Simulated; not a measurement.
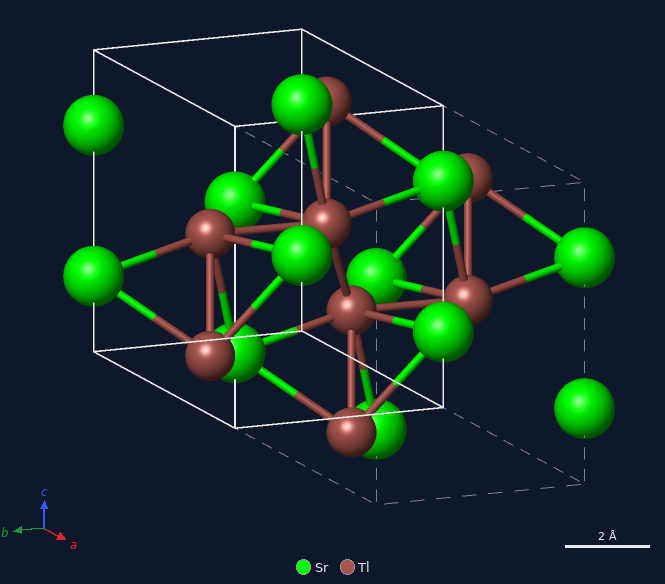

Ball-and-stick drawing of the structure, looking from a general direction. The solid frame is a single conventional unit cell within a 2×1×1 block. Cell: a = 5.074 Å, b = 5.074 Å, c = 8.217 Å, α = 90.00°, β = 90.00°, γ = 120.00°.

Describe the crystal.

It has the composition SrTl2. The symmetry is that of P6_3/mmc (No. 194), on a primitive hexagonal lattice. With Z = 2, the cell contains 2 Sr, 4 Tl. Numbers of contacts at bonding distance: Sr 6 and Tl 7.

It derives from a structure as deposited in the Crystallography Open Database. The atoms were relaxed in a fixed cell with the program, DFT PBEsol, scalar-relativistic, plane waves, PAW.

Time and hardware: the PBEsol relaxation behind this took 62 s of wall time on one thread of AMD EPYC 7R43 (Zen 3). Shared host; development build.
